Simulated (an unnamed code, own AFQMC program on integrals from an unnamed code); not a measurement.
# ZrNH₃ (singlet): AFQMC on the coupled-cluster ladder, def2-TZVP

How near does AFQMC come to the top of the ladder for ZrNH₃ (singlet)?

Program: unnamed code, Gaussian basis, and an in-house AFQMC program on its integrals; all values are calculated. Level of theory: def2-TZVP, frozen cores. These are calculated values, not measurements.

Plan: PBE (unrestricted); CCSD(T) on RHF; r2SCAN (unrestricted); PBE0 (unrestricted); CCSDT(Q) on RHF; B3LYP (unrestricted); wB97M-V (unrestricted); B2PLYP (unrestricted); Phaseless AFQMC, CISD trial on RHF; Phaseless AFQMC, single-determinant trial on RHF; Free-projection AFQMC, CISD trial on RHF; UHF; CCSD(T) on UHF; CCSDT(Q) on UHF; Phaseless AFQMC, CISD trial on UHF; Phaseless AFQMC, single-determinant trial on UHF.

1 further run of the same task is left out (it didn't finish).

### Step 1. What is computed

The geometry is a PBE0/def2-TZVP stationary point (not a proven minimum). No spin-orbit coupling is included. Elements past krypton take def2 core potentials.

5 atoms, charge 0, spin multiplicity 1.

Atoms are counted from 1 here; the program's logs count them from 0.

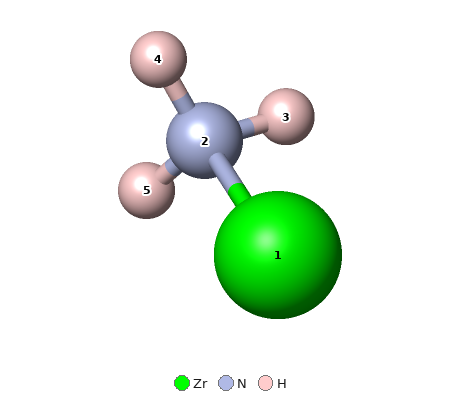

The structure; zirconium green, nitrogen light blue, hydrogen pink; atoms are numbered from 1 in the order of the file.

As a file:

```xyz
5
H3NZr
Zr    0.0000    0.0004    0.3626
N     0.0000    0.0055   -1.8804
H     0.0001   -0.9939   -2.1070
H     0.8285    0.4412   -2.2907
H    -0.8286    0.4410   -2.2907
```

### Step 2. PBE (unrestricted)

The input, in.yaml:

```yaml
crystal:
  periodic: [false, false, false]
  atoms:
    - {symbol: Zr, position_ang: [0.000000, 0.000386, 0.362621]}
    - {symbol: N, position_ang: [-0.000001, 0.005526, -1.880403]}
    - {symbol: H, position_ang: [0.000095, -0.993912, -2.107000]}
    - {symbol: H, position_ang: [0.828533, 0.441180, -2.290710]}
    - {symbol: H, position_ang: [-0.828617, 0.441021, -2.290710]}
basis:
  gaussian: {orbitals: def2-TZVP}
magnetization: {spin_polarized: true, initial_magnetization: 0}
hamiltonian: {xc: {name: PBE}}
output: {orbitals: {seedname: orbitals}}
```

Launch:

```console
$ dft run in.yaml --threads 1 --pin off --events-out ev --progress --plain --max-ram 8192MiB --backend cpu
```

What it wrote:

```text
Functional definition: PBE
  name "PBE"
  cite "Perdew, Burke & Ernzerhof, Phys. Rev. Lett. 77, 3865 (1996) doi:10.1103/PhysRevLett.77.3865"
  parent pbe
  parameter kappa = 0.804
  parameter beta = 0.06672455060314922
  exchange = pbe_x(kappa = kappa, mu = beta*pi^2/3)
  correlation = pbe_c(beta = beta)
608 factors; their error is unknown
mean field evaluation 1: about -2803.7747 eV, gradient 4.8e1 eV
mean field evaluation 2: about -2761.6428 eV, gradient 9.2e1 eV
mean field evaluation 4: about -2812.6035 eV, gradient 1.2e1 eV
mean field evaluation 8: about -2813.4947 eV, gradient 5.4e0 eV
mean field evaluation 16: about -2813.8829 eV, gradient 2.1e-1 eV
mean field evaluation 32: about -2814.6389 eV, gradient 9.0e-1 eV
mean field evaluation 64: about -2814.6819 eV, gradient 1.7e-2 eV
mean field evaluation 96: about -2814.6768 eV, gradient 3.1e-2 eV
mean field evaluation 128: about -2814.6439 eV, gradient 2.3e-1 eV
mean field evaluation 160: about -2814.6523 eV, gradient 2.1e-2 eV
mean field evaluation 192: about -2814.6737 eV, gradient 1.4e-4 eV
mean field evaluation 224: about -2814.6473 eV, gradient 2.6e-1 eV
mean field evaluation 256: about -2811.9322 eV, gradient 9.6e0 eV
mean field evaluation 288: about -2812.7348 eV, gradient 3.6e0 eV
mean field evaluation 320: about -2814.6811 eV, gradient 6.5e-2 eV
mean field -2814.68189971 eV, -103.4376519544 hartree, gradient 3.9e-6 eV, S^2 1.212931; 22 other end points of the search recorded, 0 dependent functions left out
reference -2814.68194276 eV, -103.4376535366 hartree; 11, 11 occupied and 78, 78 virtual orbitals, 608 factors
Total energy: -2814.68194276 eV, -103.4376535366 hartree
```

Wall time 61 s (1 thread of AMD EPYC 7R13 (Zen 3), shared host); peak memory 0.71 GiB.

From the report: ⟨S²⟩ of the determinant 1.213 (pure singlet: 0.00). The determinant is far from a pure spin state, so its energy mixes those of several spin states (harmless only where they are near-degenerate, as at dissociation).

### Step 3. CCSD(T) on RHF

in.yaml: that of step 2 with these lines changed.

```diff
@@ -10,4 +10,3 @@
   gaussian: {orbitals: def2-TZVP}
-magnetization: {spin_polarized: true, initial_magnetization: 0}
-hamiltonian: {xc: {name: PBE}}
-output: {orbitals: {seedname: orbitals}}
+magnetization: {spin_polarized: false}
+correlation: {method: ccsd_t, electrons: outside_noble_gas, hamiltonian_folder: ham}
```

Launch:

```console
$ dft run in.yaml --threads 1 --pin off --events-out ev --progress --plain --max-ram 24576MiB --backend cuda --devices 0, --max-vram 18GiB
```

What it wrote, shortened:

```text
Functional definition: HF
  name "HF"
  cite "Fock, Z. Phys. 61, 126 (1930) doi:10.1007/BF01340294"
  parent pbe
[...]
713 factors; integrals over basis functions are off by at most 1.3e-3 eV
[...]
mean field -2792.35912443 eV, -102.6173050937 hartree, gradient 3.1e-6 eV, S^2 0.000000; 19 other end points of the search recorded, 0 dependent functions left out; unrestricted orbitals would lower it
[...]
determinant -2792.35912443 eV, -102.6173050937 hartree, with singles and doubles -2801.14457983 eV, -102.9401646247 hartree
determinant -2792.35080874 eV, -102.6169994978 hartree, with singles and doubles -2801.13291094 eV, -102.9397358011 hartree
determinant -2792.04501218 eV, -102.6057616815 hartree, with singles and doubles -2800.96711095 eV, -102.9336427636 hartree
[...]
determinant -2789.94944527 eV, -102.5287510180 hartree, with singles and doubles -2798.80590163 eV, -102.8542197861 hartree
determinant -2789.21040883 eV, -102.5015919297 hartree, with singles and doubles -2797.81090732 eV, -102.8176544195 hartree
determinant -2788.90515698 eV, -102.4903741313 hartree, with singles and doubles -2797.46252328 eV, -102.8048515423 hartree
determinant -2792.35912443 eV, -102.6173050937 hartree, with no singles and doubles
unrestricted determinant -2793.42884055 eV, -102.6566164362 hartree, S^2 1.4666
5 core orbitals not correlated: weight in the atoms' cores, before any rotation towards them, 0.984 or more for the frozen orbitals, at most 0.014 for the correlated occupied ones
reference -2792.35080874 eV, -102.6169994978 hartree; 6, 6 occupied and 78, 78 virtual orbitals, 713 factors
second order -7.87593319 eV of doubles, -0.00000000 eV of singles
cycle   1  -8.75012187 eV  change    4.6e-7 eV  update   5.0e-6
perturbative correction -0.39579626 eV, -0.0145452444 hartree
Total energy: -2801.49672688 eV, -102.9531057900 hartree
```

Run time: 2.5 min. Hardware: 1 × NVIDIA H100 80GB HBM3 with 1 thread of AMD EPYC 7R13 (Zen 3), shared host; peak host memory 0.81 GiB.

From the report: correlation -9.1459 eV; T1 0.062; largest double amplitude 0.19.

This run also writes the integrals to the folder ham.

### Step 4. r2SCAN (unrestricted)

in.yaml: that of step 3 with these lines changed.

```diff
@@ -10,3 +10,3 @@
   gaussian: {orbitals: def2-TZVP}
-magnetization: {spin_polarized: false}
-correlation: {method: ccsd_t, electrons: outside_noble_gas, hamiltonian_folder: ham}
+magnetization: {spin_polarized: true, initial_magnetization: 0}
+hamiltonian: {xc: {name: r2SCAN}}
```

Launch:

```console
$ dft run in.yaml --threads 1 --pin off --events-out ev --progress --plain --max-ram 8192MiB --backend cpu
```

What it wrote, shortened:

```text
Functional definition: r2SCAN
  name "r2SCAN"
  cite "Furness, Kaplan, Ning, Perdew & Sun, J. Phys. Chem. Lett. 11, 8208 (2020) doi:10.1021/acs.jpclett.0c02405"
  cite "Furness, Kaplan, Ning, Perdew & Sun, J. Phys. Chem. Lett. 11, 9248 (2020) doi:10.1021/acs.jpclett.0c03077"
  parent r2scan
[...]
608 factors; their error is unknown
[...]
mean field -2815.98748737 eV, -103.4856314158 hartree, gradient 2.5e-6 eV, S^2 1.413833; 19 other end points of the search recorded, 0 dependent functions left out
reference -2815.98751790 eV, -103.4856325379 hartree; 11, 11 occupied and 78, 78 virtual orbitals, 608 factors
Total energy: -2815.98751790 eV, -103.4856325379 hartree
```

Run time: 2.6 min. Hardware: 1 thread of AMD EPYC 7R13 (Zen 3), shared host; peak memory 0.71 GiB.

From the report: ⟨S²⟩ of the determinant 1.414 (pure singlet: 0.00). The determinant is far from a pure spin state, so its energy mixes those of several spin states (harmless only where they are near-degenerate, as at dissociation).

### Step 5. PBE0 (unrestricted)

in.yaml: that of step 4 with these lines changed.

```diff
@@ -11,2 +11,3 @@
 magnetization: {spin_polarized: true, initial_magnetization: 0}
-hamiltonian: {xc: {name: r2SCAN}}
+hamiltonian: {xc: {name: PBE0}}
+output: {orbitals: {seedname: orbitals}}
```

Launched as before.

What it wrote, shortened:

```text
Functional definition: PBE0
  name "PBE0"
  cite "Adamo & Barone, J. Chem. Phys. 110, 6158 (1999) doi:10.1063/1.478522"
  cite "Perdew, Burke & Ernzerhof, Phys. Rev. Lett. 77, 3865 (1996) doi:10.1103/PhysRevLett.77.3865"
  parent pbe
[...]
686 factors; their error is unknown
[...]
mean field -2814.19605924 eV, -103.4197976464 hartree, gradient 2.7e-6 eV, S^2 1.179251; 9 other end points of the search recorded, 0 dependent functions left out
reference -2814.19609160 eV, -103.4197988356 hartree; 11, 11 occupied and 78, 78 virtual orbitals, 686 factors
Total energy: -2814.19609160 eV, -103.4197988356 hartree
```

Wall time 40 s (1 thread of AMD EPYC 7R13 (Zen 3), shared host); peak memory 0.71 GiB.

From the report: ⟨S²⟩ of the determinant 1.179 (pure singlet: 0.00). The determinant is far from a pure spin state, so its energy mixes those of several spin states (harmless only where they are near-degenerate, as at dissociation).

### Step 6. CCSDT(Q) on RHF

in.yaml: that of step 5 with these lines changed.

```diff
@@ -10,4 +10,3 @@
   gaussian: {orbitals: def2-TZVP}
-magnetization: {spin_polarized: true, initial_magnetization: 0}
-hamiltonian: {xc: {name: PBE0}}
-output: {orbitals: {seedname: orbitals}}
+magnetization: {spin_polarized: false}
+correlation: {method: ccsdt_q, electrons: outside_noble_gas}
```

Launch:

```console
$ dft run in.yaml --threads 1 --pin off --events-out ev --progress --plain --max-ram 24576MiB --backend cuda --devices 0, --max-vram 18GiB
```

What it wrote:

```text
Functional definition: HF
  name "HF"
  cite "Fock, Z. Phys. 61, 126 (1930) doi:10.1007/BF01340294"
  parent pbe
  exchange = exact_x
  correlation = 0
1379 factors; integrals over basis functions are off by at most 2.1e-7 eV
mean field evaluation 1: about -2789.8635 eV, gradient 3.0e1 eV
mean field evaluation 2: about -2789.8676 eV, gradient 3.0e1 eV
mean field evaluation 4: about -2792.1786 eV, gradient 3.1e0 eV
mean field evaluation 8: about -2792.2704 eV, gradient 3.4e-1 eV
mean field evaluation 16: about -2792.3439 eV, gradient 7.2e-1 eV
mean field evaluation 32: about -2792.2686 eV, gradient 4.5e-1 eV
mean field evaluation 64: about -2775.2232 eV, gradient 3.5e1 eV
mean field evaluation 96: about -2791.4671 eV, gradient 1.2e1 eV
mean field evaluation 128: about -2792.3593 eV, gradient 2.1e-1 eV
mean field evaluation 160: about -2792.3583 eV, gradient 1.1e-1 eV
mean field evaluation 192: about -2792.0712 eV, gradient 4.5e0 eV
mean field evaluation 224: about -2792.3508 eV, gradient 1.1e-4 eV
mean field evaluation 256: about -2787.3175 eV, gradient 3.4e0 eV
mean field evaluation 288: about -2792.1176 eV, gradient 3.8e-1 eV
mean field evaluation 320: about -2791.9627 eV, gradient 2.8e0 eV
mean field evaluation 352: about -2792.0465 eV, gradient 8.0e-2 eV
mean field evaluation 384: about -2789.9780 eV, gradient 6.5e-1 eV
mean field evaluation 416: about -2788.1043 eV, gradient 1.8e0 eV
mean field evaluation 448: about -2785.8920 eV, gradient 3.0e1 eV
mean field evaluation 480: about -2786.8069 eV, gradient 1.0e0 eV
mean field evaluation 512: about -2788.3584 eV, gradient 2.2e-1 eV
mean field evaluation 544: about -2791.7829 eV, gradient 2.1e0 eV
mean field evaluation 576: about -2792.3422 eV, gradient 1.4e-1 eV
mean field evaluation 608: about -2792.0240 eV, gradient 2.9e0 eV
mean field evaluation 640: about -2789.9464 eV, gradient 1.2e-1 eV
mean field evaluation 672: about -2788.6917 eV, gradient 2.1e-2 eV
mean field evaluation 704: about -2789.2103 eV, gradient 4.1e-2 eV
mean field evaluation 736: about -2789.3064 eV, gradient 3.9e0 eV
mean field evaluation 768: about -2788.8066 eV, gradient 4.0e-1 eV
mean field evaluation 800: about -2781.5249 eV, gradient 2.4e1 eV
mean field evaluation 832: about -2792.0303 eV, gradient 2.9e0 eV
mean field evaluation 864: about -2792.0450 eV, gradient 3.1e-4 eV
mean field evaluation 896: about -2790.0391 eV, gradient 1.6e0 eV
mean field evaluation 928: about -2786.4176 eV, gradient 1.4e1 eV
mean field evaluation 960: about -2787.2717 eV, gradient 4.5e0 eV
mean field evaluation 992: about -2786.6309 eV, gradient 1.0e-1 eV
mean field evaluation 1024: about -2788.9957 eV, gradient 2.5e0 eV
mean field -2792.35913818 eV, -102.6173055991 hartree, gradient 3.0e-6 eV, S^2 0.000000; 18 other end points of the search recorded, 0 dependent functions left out; unrestricted orbitals would lower it
[... 17 lines left out ...]
determinant -2792.35913818 eV, -102.6173055991 hartree, with singles and doubles -2801.14452715 eV, -102.9401626889 hartree
determinant -2792.35082045 eV, -102.6169999280 hartree, with singles and doubles -2801.13290098 eV, -102.9397354350 hartree
determinant -2792.04502010 eV, -102.6057619725 hartree, with singles and doubles -2800.96662505 eV, -102.9336249072 hartree
determinant -2791.98323179 eV, -102.6034912941 hartree, with singles and doubles -2800.91431191 eV, -102.9317024349 hartree
determinant -2789.94945210 eV, -102.5287512689 hartree, with singles and doubles -2798.98038109 eV, -102.8606317879 hartree
determinant -2789.21043693 eV, -102.5015929625 hartree, with singles and doubles -2797.87320069 eV, -102.8199436589 hartree
determinant -2792.35913818 eV, -102.6173055991 hartree, with singles and doubles -2801.03333424 eV, -102.9360764249 hartree
determinant -2792.35082045 eV, -102.6169999280 hartree, with singles and doubles -2801.10095732 eV, -102.9385615270 hartree
determinant -2792.04502010 eV, -102.6057619725 hartree, with singles and doubles -2800.94895664 eV, -102.9329756051 hartree
determinant -2791.98323179 eV, -102.6034912941 hartree, with singles and doubles -2800.90064637 eV, -102.9312002354 hartree
unrestricted determinant -2793.42885593 eV, -102.6566170013 hartree, S^2 1.4666
5 core orbitals not correlated: weight in the atoms' cores, before any rotation towards them, 0.984 or more for the frozen orbitals, at most 0.014 for the correlated occupied ones
[... 1 line left out ...]
second order -7.87597229 eV of doubles, -0.00000000 eV of singles
[... 353 lines left out ...]
the amplitudes didn't converge, or were refused; trying again from the screening CCSD amplitudes
[... 347 lines left out ...]
Error: not converged in 300 cycles: update norm 6.017e-3, energy change -1.128e-3 eV, smallest ratio of the change in the update to the step in singles and doubles: 6.9e-4
```

Wall time 2 min (1 × NVIDIA H100 80GB HBM3 with 1 thread of AMD EPYC 7R13 (Zen 3), shared host); peak host memory 1 GiB.

The run did not converge; it gives no energy for the table.

### Step 7. B3LYP (unrestricted)

in.yaml: that of step 6 with these lines changed.

```diff
@@ -10,3 +10,3 @@
   gaussian: {orbitals: def2-TZVP}
-magnetization: {spin_polarized: false}
-correlation: {method: ccsdt_q, electrons: outside_noble_gas}
+magnetization: {spin_polarized: true, initial_magnetization: 0}
+hamiltonian: {xc: {name: B3LYP}}
```

Launch:

```console
$ dft run in.yaml --threads 1 --pin off --events-out ev --progress --plain --max-ram 8192MiB --backend cpu
```

What it wrote, shortened:

```text
Functional definition: B3LYP
  name "B3LYP"
  cite "Stephens, Devlin, Chabalowski & Frisch, J. Phys. Chem. 98, 11623 (1994) doi:10.1021/j100096a001"
  cite "Becke, Phys. Rev. A 38, 3098 (1988) doi:10.1103/PhysRevA.38.3098"
  cite "Lee, Yang & Parr, Phys. Rev. B 37, 785 (1988) doi:10.1103/PhysRevB.37.785"
  cite "Vosko, Wilk & Nusair, Can. J. Phys. 58, 1200 (1980) doi:10.1139/p80-159"
[...]
642 factors; their error is unknown
[...]
mean field -2817.02272970 eV, -103.5236758698 hartree, gradient 6.2e-6 eV, S^2 1.037582; 11 other end points of the search recorded, 0 dependent functions left out
reference -2817.02294406 eV, -103.5236837474 hartree; 11, 11 occupied and 78, 78 virtual orbitals, 642 factors
Total energy: -2817.02294406 eV, -103.5236837474 hartree
```

Run time: 55 s. Hardware: 1 thread of AMD EPYC 7R13 (Zen 3), shared host; peak memory 0.71 GiB.

From the report: ⟨S²⟩ of the determinant 1.038 (pure singlet: 0.00). The determinant is far from a pure spin state, so its energy mixes those of several spin states (harmless only where they are near-degenerate, as at dissociation).

### Step 8. wB97M-V (unrestricted)

in.yaml: that of step 7 with these lines changed.

```diff
@@ -11,2 +11,3 @@
 magnetization: {spin_polarized: true, initial_magnetization: 0}
-hamiltonian: {xc: {name: B3LYP}}
+hamiltonian: {xc: {name: wB97M-V}}
+output: {orbitals: {seedname: orbitals}}
```

Same command.

What it wrote, shortened:

```text
Functional definition: wB97M-V
  name "wB97M-V"
  cite "Mardirossian & Head-Gordon, J. Chem. Phys. 144, 214110 (2016) doi:10.1063/1.4952647"
  cite "Becke, J. Chem. Phys. 107, 8554 (1997) doi:10.1063/1.475007"
  cite "Vydrov & Van Voorhis, J. Chem. Phys. 133, 244103 (2010) doi:10.1063/1.3521275"
  # Of w^i u^j: cxij and so on, Table III.
[...]
  gx(w, u) = 1 - cx + cx01*u + cx10*w
  gss(w, u) = css00 + css04*u^4 + css10*w + css20*w^2 + css43*w^4*u^3
  gos(w, u) = cos00 + cos10*w + (cos20 + cos21*u)*w^2 + (cos60 + cos61*u)*w^6
[...]
      + integral(e_c_pw_mod_opposite_spin*gos(b97_w_opposite, b97_u_opposite)) + vv10(b, c)
639 factors; their error is unknown
189 factors; integrals over basis functions are off by at most 5.9e-5 eV
[...]
mean field -2813.21319395 eV, -103.3836780131 hartree, gradient 7.4e-6 eV, S^2 1.003095; 9 other end points of the search recorded, 0 dependent functions left out
reference -2813.21324299 eV, -103.3836798154 hartree; 11, 11 occupied and 78, 78 virtual orbitals, 639 factors
Total energy: -2813.21324299 eV, -103.3836798154 hartree
```

Run time: 96 s. Hardware: 1 thread of AMD EPYC 7R13 (Zen 3), shared host; peak memory 1.6 GiB.

From the report: ⟨S²⟩ of the determinant 1.003 (pure singlet: 0.00). The determinant is far from a pure spin state, so its energy mixes those of several spin states (harmless only where they are near-degenerate, as at dissociation).

### Step 9. B2PLYP (unrestricted)

in.yaml: that of step 8 with these lines changed.

```diff
@@ -11,3 +11,3 @@
 magnetization: {spin_polarized: true, initial_magnetization: 0}
-hamiltonian: {xc: {name: wB97M-V}}
-output: {orbitals: {seedname: orbitals}}
+hamiltonian: {xc: {name: B2PLYP}}
+correlation: {electrons: outside_noble_gas}
```

Same command.

What it wrote, shortened:

```text
Functional definition: B2PLYP
  name "B2PLYP"
  cite "Grimme, J. Chem. Phys. 124, 034108 (2006) doi:10.1063/1.2148954"
  cite "Becke, Phys. Rev. A 38, 3098 (1988) doi:10.1103/PhysRevA.38.3098"
  cite "Lee, Yang & Parr, Phys. Rev. B 37, 785 (1988) doi:10.1103/PhysRevB.37.785"
[...]
713 factors; integrals over basis functions are off by at most 1.3e-3 eV
[...]
mean field -2808.10529858 eV, -103.1959663207 hartree, gradient 5.6e-9 eV, S^2 1.048279; 11 other end points of the search recorded, 0 dependent functions left out
5 core orbitals not correlated: weight in the atoms' cores, before any rotation towards them, 0.995 or more for the frozen orbitals, at most 0.008 for the correlated occupied ones
reference -2808.10543172 eV, -103.1959712134 hartree; 6, 6 occupied and 78, 78 virtual orbitals, 713 factors
second order -9.46152791 eV of doubles, -0.00000000 eV of singles
Total energy: -2810.66004425 eV, -103.2898514925 hartree
```

Wall time 74 s (1 thread of AMD EPYC 7R13 (Zen 3), shared host); peak memory 1.6 GiB.

From the report: ⟨S²⟩ of the determinant 1.048 (pure singlet: 0.00). The determinant is far from a pure spin state, so its energy mixes those of several spin states (harmless only where they are near-degenerate, as at dissociation).

(Part 1 of 2 ends here.)
